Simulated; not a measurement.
# Run report: La3Ni2B2N3, geometry relaxation (part 1 of 2)

The run: geometry relaxation of La3Ni2B2N3 (I4/mmm, 10 atoms in the cell). Method and program: DFT, PBE, plane waves, PAW, no spin polarisation.

The structure derives from an entry of the Crystallography Open Database. Figures and captions count atoms from 1; the log counts them from 0 in places.

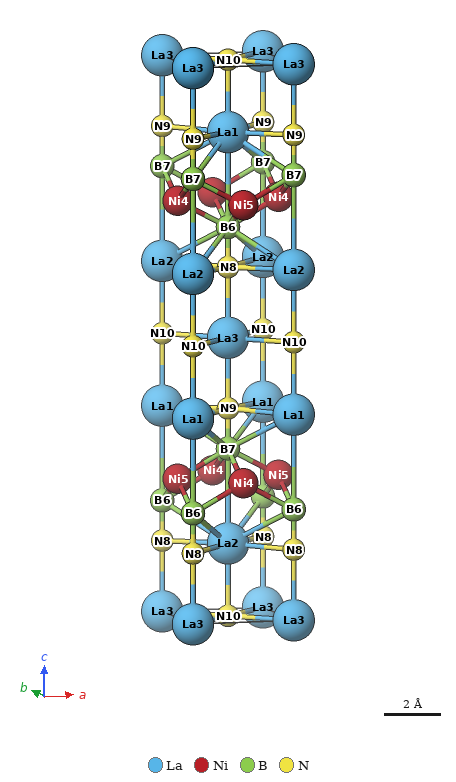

*The structure as given in the input (ball-and-stick view of the cell 2 times as large as that of the calculation, set on its symmetry axes, seen slightly off an axis; atoms are numbered from 1 in the order of the input).*

The input
```yaml
crystal:
  lattice:
    - [-1.881453407, 1.881453407, 10.0142074363]
    - [1.881453407, -1.881453407, 10.0142074363]
    - [1.881453407, 1.881453407, -10.0142074363]
  atoms:
    - { symbol: La, position: [0.3698511132, 0.3698511132, 0.0] }
    - { symbol: La, position: [0.6301488868, 0.6301488868, 0.0] }
    - { symbol: La, position: [0.0, 0.0, 0.0] }
    - { symbol: Ni, position: [0.25, 0.75, 0.5] }
    - { symbol: Ni, position: [0.75, 0.25, 0.5] }
    - { symbol: B, position: [0.1993189849, 0.1993189849, 0.0] }
    - { symbol: B, position: [0.8006810151, 0.8006810151, 0.0] }
    - { symbol: "N", position: [0.1271077037, 0.1271077037, 0.0] }
    - { symbol: "N", position: [0.8728922963, 0.8728922963, 0.0] }
    - { symbol: "N", position: [0.5, 0.5, 0.0] }
basis:
  ecutwfc: 420
kpoints:
  mp_grid: { grid: [6, 6, 6] }
hamiltonian:
  xc: pbe
scf:
  occupations: { method: gaussian, width: 0.1 }
output:
  forces: true
  stress: true
  eigenvalues: true
  write_density: true
  write_potential: true
  elf: true
  volumetric_format: npy
relax:
  adjacent_minimum: "off"
  f_tol: 0.005
  max_steps: 80
  cell: { stress_tol: 0.05 }
```

Launch command:
```bash
dft run input.yaml --threads 1 --pin off --max-ram 2560MiB --backend cpu --events-out ev --progress --plain --runs-dir out
```

Log
```
basis.fft_grid_basis auto: the FFT boxes are laid along the combinations [[1, -1, 0], [0, 1, 0], [1, 0, 1]] of the cell's own vectors, 5.322, 10.362 and 3.763 Å long. The dense box has 36×72×27 points. Along the cell's own vectors, as sized, it would have 72×72×72, 5.33 times as many. Of the 16 symmetry operations that the crystal satisfies within crystal.symmetry.tolerance (time reversal apart; of a slab, those that keep its plane) the dense box along the cell's own vectors carries 16, and the one as laid loses 14 of those. basis.fft_grid_basis: typed keeps the cell's own vectors: state it where this run's energies or levels are differenced outside the engine with another run's, or held beside a run that keeps those vectors. Those combinations have planes normal to reciprocal vector 3, as the cell's own vectors have. Each planar average written beside output.write_density, output.write_potential has a row for each plane of the box: 27. The volumetric files lie along those combinations, not along the cell's own vectors: a cube or XSF file states them, and fields.json those of NumPy files.
Engine: dft, x86_64-unknown-linux-gnu
Pseudopotentials: kind: paw
Pseudopotential: La, paw, valence charge 11, recommended cutoff 420 eV (normal), La.paw
Pseudopotential: Ni, paw, valence charge 18, recommended cutoff 420 eV (normal), Ni.paw
Pseudopotential: B, paw, valence charge 3, recommended cutoff 420 eV (normal), B.paw
Pseudopotential: N, paw, valence charge 5, recommended cutoff 420 eV (normal), N.paw
Functional definition: PBE
  parameter kappa = 0.804
  parameter beta = 0.06672455060314922
  exchange = pbe_x(kappa = kappa, mu = beta*pi^2/3)
  correlation = pbe_c(beta = beta)
Crystal: 10 atoms, lattice volume = 141.796 Å³
Basis set: ecut = 420 eV, 2773 PW (Γ), FFT grids on a1−a2, a2, a1+a3, exchange–correlation on 72×144×54 points (8 copies of the dense FFT grid, shifted against one another)
Bands: 55, of which v1, the nominal top of the filled ones, is band 45 counted from 1 (44 counted from 0)
Symmetry: 16 space group operations
Space group: I4/mmm (ITA 139), of the structure as read, at distance tolerance 5.2e-5 Å
k-points: 30 of 216
Non-local potential: La, projectors of the file, l = 0: 3, l = 1: 2, l = 2: 2, l = 3: 3
Non-local potential: Ni, projectors of the file, l = 0: 3, l = 1: 2, l = 2: 3, l = 3: 1
Non-local potential: B, projectors of the file, l = 0: 2, l = 1: 2, l = 2: 1
Non-local potential: N, projectors of the file, l = 0: 2, l = 1: 2, l = 2: 1
PAW form: soft (Blöchl's): semilocal exchange-correlation on the pseudo side does not see the compensation charge
PAW one-centre angular grid: La, 590 points (default); XC on 64 Gauss nodes
PAW one-centre angular grid: Ni, 590 points (default); XC on 64 Gauss nodes
PAW one-centre angular grid: B, 110 points (default); XC on 64 Gauss nodes
PAW one-centre angular grid: N, 110 points (default); XC on 64 Gauss nodes
Initial density: superposition of atomic densities (neutral atoms: chi_scale 0, normalization atom), corrected by the library's trained network
Initial wavefunctions: pseudopotential atomic-orbital guess
Functional: x = pbe(κ = 0.804, μ = 0.2195149727645171), c = pbe(β = 0.06672455060314922)
SCF iter   1: F=—  HF=-31903.748242 eV  |F-HF|=—  |Δ(HF+E_count)|=         —  Δρ=6.84e-3  dr2=6.12e-2  ethr=1.77e-3  ⟨swp⟩=6.6  Hψ=6643  notcnv=0
preconditioner: auto → Kerker (q_TF=auto, 2.529 Å⁻¹)  [metal: Δε(μ)=0.025 eV  Ē_g=9.414 eV  σ=0.100 eV  W_gap=0.14  n_scr=44 (ndim 8)  ℏωp=25.7 eV  f_vac=0.000  D(μ)=4.07/eV (n_scr^D=22)]
SCF iter   2: F=—  HF=-31903.745829 eV  |F-HF|=—  |Δ(HF+E_count)|=   2.41e-3  Δρ=2.21e-3  dr2=1.64e-2  ethr=6.80e-5  ⟨swp⟩=2.1  Hψ=3114  notcnv=0  defer=5
SCF iter   3: F=—  HF=-31903.745567 eV  |F-HF|=—  |Δ(HF+E_count)|=   2.62e-4  Δρ=1.15e-3  dr2=7.47e-3  ethr=1.83e-5  ⟨swp⟩=1.0  Hψ=1527  notcnv=0  defer=5
SCF iter   4: F=—  HF=-31903.745084 eV  |F-HF|=—  |Δ(HF+E_count)|=   4.83e-4  Δρ=5.40e-4  dr2=1.69e-3  ethr=8.30e-6  ⟨swp⟩=2.1  Hψ=1915  notcnv=0  defer=5
SCF iter   5: F=—  HF=-31903.744969 eV  |F-HF|=—  |Δ(HF+E_count)|=   1.15e-4  Δρ=3.31e-4  dr2=2.50e-4  ethr=1.88e-6  ⟨swp⟩=1.8  Hψ=1721  notcnv=0  defer=5
SCF iter   6: F=—  HF=-31903.744956 eV  |F-HF|=—  |Δ(HF+E_count)|=   1.34e-5  Δρ=9.02e-5  dr2=1.06e-5  ethr=2.78e-7  ⟨swp⟩=2.0  Hψ=2381  notcnv=0  defer=5
SCF iter   7: F=—  HF=-31903.744947 eV  |F-HF|=—  |Δ(HF+E_count)|=   9.19e-6  Δρ=2.43e-5  dr2=8.97e-7  ethr=1.18e-8  ⟨swp⟩=2.0  Hψ=2657  notcnv=0  defer=81
SCF iter   8: F=—  HF=-31903.744947 eV  |F-HF|=—  |Δ(HF+E_count)|=   6.14e-8  Δρ=1.03e-5  dr2=1.53e-7  ethr=9.97e-10  ⟨swp⟩=2.0  Hψ=2234  notcnv=0  defer=81
SCF iter   9: F=-31903.744947 eV  HF=-31903.744947 eV  |F-HF|=1.00e-8  |Δ(HF+E_count)|=   2.32e-9  Δρ=3.78e-6  dr2=1.58e-8  ethr=1.11e-10  ⟨swp⟩=18.7  Hψ=13873  notcnv=0
SCF 1 converged in 9 iterations: F = -31903.744947 eV  dr2 = 1.58e-8
  greatest PAW one-centre occupation: 1.000 electrons in one spin orbital (limit 2), on the Ni atom at site 4 (counted from 0), in its partial waves of l = 1
relax step   1: F+E_penalty+E_count = -31903.74494681 eV  Δ(F+E_penalty+E_count) = +0.000e0 eV  max|allowed force component| = 3.852e-2 eV/Å  Δτ_max = 0.0000 Å  P = +0.081 GPa  Ω = 141.796 Å³  (9 SCF iters, dr2 threshold 1.00e-7 eV, accepted)
Crystal: 10 atoms, lattice volume = 141.877 Å³
Basis set: ecut = 420 eV, 2765 PW (Γ), FFT grids on a1−a2, a2, a1+a3, exchange–correlation on 72×144×54 points (8 copies of the dense FFT grid, shifted against one another)
Initial density: handed on by an earlier stage of this run
Initial wavefunctions: those handed on with the density
iter 1 solved again at ethr=2.14e-6 eV; its pass at ethr=3.10e-3 eV (dr2=1.93e-3 eV) is discarded
SCF iter   1: F=—  HF=-31903.745100 eV  |F-HF|=—  |Δ(HF+E_count)|=         —  Δρ=6.54e-4  dr2=1.85e-3  ethr=2.14e-6  ⟨swp⟩=1.9  Hψ=7433  notcnv=0
preconditioner: auto → Kerker (q_TF=auto, 2.529 Å⁻¹)  [metal: Δε(μ)=0.028 eV  Ē_g=9.408 eV  σ=0.100 eV  W_gap=0.16  n_scr=44 (ndim 8)  ℏωp=25.7 eV  f_vac=0.000  D(μ)=4.09/eV (n_scr^D=22)]
SCF iter   2: F=—  HF=-31903.745036 eV  |F-HF|=—  |Δ(HF+E_count)|=   6.34e-5  Δρ=2.43e-4  dr2=6.85e-4  ethr=2.06e-6  ⟨swp⟩=1.0  Hψ=1650  notcnv=0
SCF iter   3: F=—  HF=-31903.744991 eV  |F-HF|=—  |Δ(HF+E_count)|=   4.47e-5  Δρ=1.92e-4  dr2=1.85e-4  ethr=7.61e-7  ⟨swp⟩=1.0  Hψ=1650  notcnv=0
SCF iter   4: F=—  HF=-31903.744983 eV  |F-HF|=—  |Δ(HF+E_count)|=   8.90e-6  Δρ=6.15e-5  dr2=8.16e-6  ethr=2.06e-7  ⟨swp⟩=1.4  Hψ=1679  notcnv=0
SCF iter   5: F=—  HF=-31903.744975 eV  |F-HF|=—  |Δ(HF+E_count)|=   8.06e-6  Δρ=2.56e-5  dr2=1.28e-6  ethr=9.07e-9  ⟨swp⟩=2.0  Hψ=2967  notcnv=0
SCF iter   6: F=—  HF=-31903.744974 eV  |F-HF|=—  |Δ(HF+E_count)|=   1.61e-7  Δρ=6.77e-6  dr2=2.07e-7  ethr=1.42e-9  ⟨swp⟩=2.0  Hψ=2501  notcnv=0
SCF iter   7: F=-31903.744974 eV  HF=-31903.744974 eV  |F-HF|=3.54e-8  |Δ(HF+E_count)|=   1.49e-8  Δρ=4.42e-6  dr2=4.54e-8  ethr=1.03e-10  ⟨swp⟩=12.8  Hψ=13270  notcnv=0
SCF 2 converged in 7 iterations: F = -31903.744974 eV  dr2 = 4.54e-8
relax step   2: F+E_penalty+E_count = -31903.74497432 eV  Δ(F+E_penalty+E_count) = -2.751e-5 eV  max|allowed force component| = 3.022e-2 eV/Å  Δτ_max = 0.0024 Å  P = -0.008 GPa  Ω = 141.877 Å³  energy of the carried Pulay correction = -1.117e-4 eV  (7 SCF iters, dr2 threshold 9.27e-8 eV, accepted)
Crystal: 10 atoms, lattice volume = 141.866 Å³
iter 1 solved again at ethr=4.96e-7 eV; its pass at ethr=3.10e-3 eV (dr2=4.47e-4 eV) is discarded
SCF iter   1: F=—  HF=-31903.745160 eV  |F-HF|=—  |Δ(HF+E_count)|=         —  Δρ=3.93e-4  dr2=4.51e-4  ethr=4.96e-7  ⟨swp⟩=2.1  Hψ=8543  notcnv=0
preconditioner: auto → Kerker (q_TF=auto, 2.529 Å⁻¹)  [metal: Δε(μ)=0.014 eV  Ē_g=9.410 eV  σ=0.100 eV  W_gap=0.08  n_scr=44 (ndim 8)  ℏωp=25.7 eV  f_vac=0.000  D(μ)=4.16/eV (n_scr^D=30)]
SCF iter   2: F=—  HF=-31903.745131 eV  |F-HF|=—  |Δ(HF+E_count)|=   2.81e-5  Δρ=1.98e-4  dr2=2.10e-4  ethr=4.96e-7  ⟨swp⟩=1.0  Hψ=1650  notcnv=0
SCF iter   3: F=—  HF=-31903.745111 eV  |F-HF|=—  |Δ(HF+E_count)|=   2.03e-5  Δρ=7.23e-5  dr2=3.96e-5  ethr=2.33e-7  ⟨swp⟩=1.1  Hψ=1654  notcnv=0
SCF iter   4: F=—  HF=-31903.745115 eV  |F-HF|=—  |Δ(HF+E_count)|=   3.63e-6  Δρ=3.37e-5  dr2=5.34e-6  ethr=4.41e-8  ⟨swp⟩=2.1  Hψ=2008  notcnv=0
SCF iter   5: F=—  HF=-31903.745114 eV  |F-HF|=—  |Δ(HF+E_count)|=   6.85e-7  Δρ=2.35e-5  dr2=9.54e-7  ethr=5.94e-9  ⟨swp⟩=2.0  Hψ=2817  notcnv=0
SCF iter   6: F=—  HF=-31903.745114 eV  |F-HF|=—  |Δ(HF+E_count)|=   6.53e-8  Δρ=7.25e-6  dr2=7.25e-8  ethr=1.06e-9  ⟨swp⟩=2.1  Hψ=2237  notcnv=0
SCF iter   7: F=-31903.745114 eV  HF=-31903.745114 eV  |F-HF|=2.66e-9  |Δ(HF+E_count)|=   7.86e-9  Δρ=1.64e-6  dr2=5.84e-9  ethr=6.34e-11  ⟨swp⟩=11.8  Hψ=12426  notcnv=0
SCF 3 converged in 7 iterations: F = -31903.745114 eV  dr2 = 5.84e-9
relax step   3: F+E_penalty+E_count = -31903.74511393 eV  Δ(F+E_penalty+E_count) = -1.396e-4 eV  max|allowed force component| = 1.436e-2 eV/Å  Δτ_max = 0.0033 Å  P = +0.005 GPa  Ω = 141.866 Å³  energy of the carried Pulay correction = -9.716e-5 eV  (7 SCF iters, dr2 threshold 5.71e-8 eV, accepted)
Crystal: 10 atoms, lattice volume = 141.889 Å³
iter 1 solved again at ethr=3.92e-8 eV; its pass at ethr=3.10e-3 eV (dr2=3.53e-5 eV) is discarded
SCF iter   1: F=—  HF=-31903.745084 eV  |F-HF|=—  |Δ(HF+E_count)|=         —  Δρ=1.10e-4  dr2=3.56e-5  ethr=3.92e-8  ⟨swp⟩=1.1  Hψ=7084  notcnv=0
preconditioner: auto → Kerker (q_TF=auto, 2.529 Å⁻¹)  [metal: Δε(μ)=0.016 eV  Ē_g=9.409 eV  σ=0.100 eV  W_gap=0.09  n_scr=44 (ndim 8)  ℏωp=25.7 eV  f_vac=0.000  D(μ)=4.14/eV (n_scr^D=30)]
SCF iter   2: F=—  HF=-31903.745094 eV  |F-HF|=—  |Δ(HF+E_count)|=   1.02e-5  Δρ=3.55e-5  dr2=1.07e-5  ethr=3.92e-8  ⟨swp⟩=1.0  Hψ=1650  notcnv=0
SCF iter   3: F=—  HF=-31903.745090 eV  |F-HF|=—  |Δ(HF+E_count)|=   4.92e-6  Δρ=1.68e-5  dr2=2.91e-6  ethr=1.18e-8  ⟨swp⟩=1.0  Hψ=1650  notcnv=0
SCF iter   4: F=—  HF=-31903.745089 eV  |F-HF|=—  |Δ(HF+E_count)|=   2.20e-7  Δρ=6.83e-6  dr2=2.24e-7  ethr=3.24e-9  ⟨swp⟩=1.4  Hψ=1663  notcnv=0
SCF iter   5: F=—  HF=-31903.745089 eV  |F-HF|=—  |Δ(HF+E_count)|=   2.84e-8  Δρ=4.39e-6  dr2=3.23e-8  ethr=2.49e-10  ⟨swp⟩=2.0  Hψ=2875  notcnv=0
SCF iter   6: F=-31903.745089 eV  HF=-31903.745089 eV  |F-HF|=3.32e-9  |Δ(HF+E_count)|=   3.22e-9  Δρ=1.23e-6  dr2=4.34e-9  ethr=1.43e-11  ⟨swp⟩=8.7  Hψ=11107  notcnv=0
SCF 4 converged in 6 iterations: F = -31903.745089 eV  dr2 = 4.34e-9
relax step   4: F+E_penalty+E_count = -31903.74508932 eV  Δ(F+E_penalty+E_count) = +2.461e-5 eV  max|allowed force component| = 7.977e-3 eV/Å  Δτ_max = 0.0004 Å  P = -0.013 GPa  Ω = 141.889 Å³  energy of the carried Pulay correction = -1.287e-4 eV  (6 SCF iters, dr2 threshold 1.29e-8 eV, accepted)
Crystal: 10 atoms, lattice volume = 141.879 Å³
iter 1 solved again at ethr=6.71e-9 eV; its pass at ethr=3.10e-3 eV (dr2=6.04e-6 eV) is discarded
SCF iter   1: F=—  HF=-31903.745100 eV  |F-HF|=—  |Δ(HF+E_count)|=         —  Δρ=5.64e-5  dr2=6.09e-6  ethr=6.71e-9  ⟨swp⟩=1.7  Hψ=7123  notcnv=0
preconditioner: auto → Kerker (q_TF=auto, 2.529 Å⁻¹)  [metal: Δε(μ)=0.019 eV  Ē_g=9.409 eV  σ=0.100 eV  W_gap=0.10  n_scr=44 (ndim 8)  ℏωp=25.7 eV  f_vac=0.000  D(μ)=4.13/eV (n_scr^D=30)]
SCF iter   2: F=—  HF=-31903.745106 eV  |F-HF|=—  |Δ(HF+E_count)|=   6.47e-6  Δρ=2.70e-5  dr2=2.05e-6  ethr=6.71e-9  ⟨swp⟩=2.1  Hψ=2250  notcnv=0
SCF iter   3: F=—  HF=-31903.745106 eV  |F-HF|=—  |Δ(HF+E_count)|=   2.74e-7  Δρ=5.99e-6  dr2=4.08e-7  ethr=2.28e-9  ⟨swp⟩=1.2  Hψ=1676  notcnv=0
SCF iter   4: F=—  HF=-31903.745106 eV  |F-HF|=—  |Δ(HF+E_count)|=   3.52e-8  Δρ=3.15e-6  dr2=8.82e-8  ethr=4.53e-10  ⟨swp⟩=1.7  Hψ=1754  notcnv=0
SCF iter   5: F=—  HF=-31903.745106 eV  |F-HF|=—  |Δ(HF+E_count)|=   6.74e-9  Δρ=2.25e-6  dr2=1.02e-8  ethr=9.80e-11  ⟨swp⟩=2.0  Hψ=2357  notcnv=0
SCF iter   6: F=-31903.745106 eV  HF=-31903.745106 eV  |F-HF|=8.37e-10  |Δ(HF+E_count)|=   1.44e-9  Δρ=6.76e-7  dr2=9.78e-10  ethr=4.42e-12  ⟨swp⟩=7.8  Hψ=10441  notcnv=0
SCF 5 converged in 6 iterations: F = -31903.745106 eV  dr2 = 9.78e-10
relax step   5: F+E_penalty+E_count = -31903.74510571 eV  Δ(F+E_penalty+E_count) = -1.639e-5 eV  max|allowed force component| = 9.997e-4 eV/Å  Δτ_max = 0.0003 Å  P = +0.005 GPa  Ω = 141.879 Å³  energy of the carried Pulay correction = -1.152e-4 eV  (6 SCF iters, dr2 threshold 3.98e-9 eV, accepted)
Initial wavefunctions: pseudopotential atomic-orbital guess (no wavefunctions were taken with the density)
iter 1 solved again at ethr=2.12e-6 eV; its pass at ethr=3.10e-3 eV (dr2=1.90e-3 eV) is discarded
SCF iter   1: F=—  HF=-31903.745169 eV  |F-HF|=—  |Δ(HF+E_count)|=         —  Δρ=5.20e-6  dr2=6.07e-9  ethr=2.12e-6  ⟨swp⟩=3.1  Hψ=10832  notcnv=0
eigensolver tolerance schedule: the retry pair's looser diagonalisation over-reported the residual by 313345.24 of it (diagonalisation noise at an unbounded share of the residual, at the tolerance the schedule requests for it); recorded, not acted on — ethr = c·dr2/N_el stays at c = 1.0e-1
preconditioner: auto → Kerker (q_TF=auto, 2.529 Å⁻¹)  [metal: Δε(μ)=0.018 eV  Ē_g=9.409 eV  σ=0.100 eV  W_gap=0.10  n_scr=44 (ndim 8)  ℏωp=25.7 eV  f_vac=0.000  D(μ)=4.13/eV (n_scr^D=30)]
SCF iter   2: F=—  HF=-31903.745176 eV  |F-HF|=—  |Δ(HF+E_count)|=   6.83e-6  Δρ=2.73e-6  dr2=2.49e-9  ethr=6.75e-12  ⟨swp⟩=4.5  Hψ=5401  notcnv=0
SCF iter   3: F=—  HF=-31903.745176 eV  |F-HF|=—  |Δ(HF+E_count)|=   4.10e-9  Δρ=1.33e-6  dr2=6.41e-10  ethr=2.77e-12  ⟨swp⟩=2.6  Hψ=2631  notcnv=0
SCF iter   4: F=—  HF=-31903.745176 eV  |F-HF|=—  |Δ(HF+E_count)|=   1.43e-9  Δρ=3.13e-7  dr2=2.18e-10  ethr=1.00e-12  ⟨swp⟩=2.0  Hψ=2435  notcnv=0
iter 5 did not close the SCF: its close was put off for the readings that it lacked (scf_convergence_deferred on its scf_iter line)
SCF iter   5: F=-31903.745176 eV  HF=-31903.745176 eV  |F-HF|=4.37e-11  |Δ(HF+E_count)|=  7.28e-12  Δρ=7.52e-8  dr2=4.69e-11  ethr=1.00e-12  ⟨swp⟩=1.0  Hψ=1650  notcnv=0
iter 6 did not close the SCF: its close was put off for the readings that it lacked (scf_convergence_deferred on its scf_iter line)
SCF iter   6: F=-31903.745176 eV  HF=-31903.745176 eV  |F-HF|=7.28e-12  |Δ(HF+E_count)|=    0.00e0  Δρ=4.09e-8  dr2=3.74e-12  ethr=1.00e-12  ⟨swp⟩=1.0  Hψ=1650  notcnv=0
iter 7 did not close the SCF: its close was put off for the readings that it lacked (scf_convergence_deferred on its scf_iter line)
SCF iter   7: F=-31903.745176 eV  HF=-31903.745176 eV  |F-HF|=0.00e0  |Δ(HF+E_count)|=    0.00e0  Δρ=1.21e-8  dr2=3.63e-13  ethr=1.00e-12  ⟨swp⟩=1.0  Hψ=1651  notcnv=0
iter 8 did not close the SCF: its close was put off for the readings that it lacked (scf_convergence_deferred on its scf_iter line)
SCF iter   8: F=-31903.745176 eV  HF=-31903.745176 eV  |F-HF|=1.09e-11  |Δ(HF+E_count)|=  1.46e-11  Δρ=5.86e-9  dr2=6.10e-14  ethr=1.00e-12  ⟨swp⟩=1.0  Hψ=1650  notcnv=0
SCF iter   9: F=-31903.745176 eV  HF=-31903.745176 eV  |F-HF|=1.09e-11  |Δ(HF+E_count)|=  7.28e-12  Δρ=1.56e-9  dr2=3.91e-15  ethr=1.00e-12  ⟨swp⟩=7.8  Hψ=7076  notcnv=0
SCF 6 converged in 9 iterations: F = -31903.745176 eV  dr2 = 3.91e-15
relax step   6: F+E_penalty+E_count = -31903.74517630 eV  Δ(F+E_penalty+E_count) = -7.059e-5 eV  max|allowed force component| = 1.024e-3 eV/Å  Δτ_max = 0.0000 Å  P = +0.006 GPa  Ω = 141.879 Å³  stress off target by 1.14e-2 GPa  SCF on the basis re-selected at this cell (its energy is not comparable with the rows above)  (9 SCF iters)
```

Cost: the PBE cell relaxation behind this (10 atoms in its input) took 41 s on one thread of AMD EPYC 9R45 (Zen 5), with a peak memory of 0.64 GiB. The host was shared with other jobs. The program was a development build.
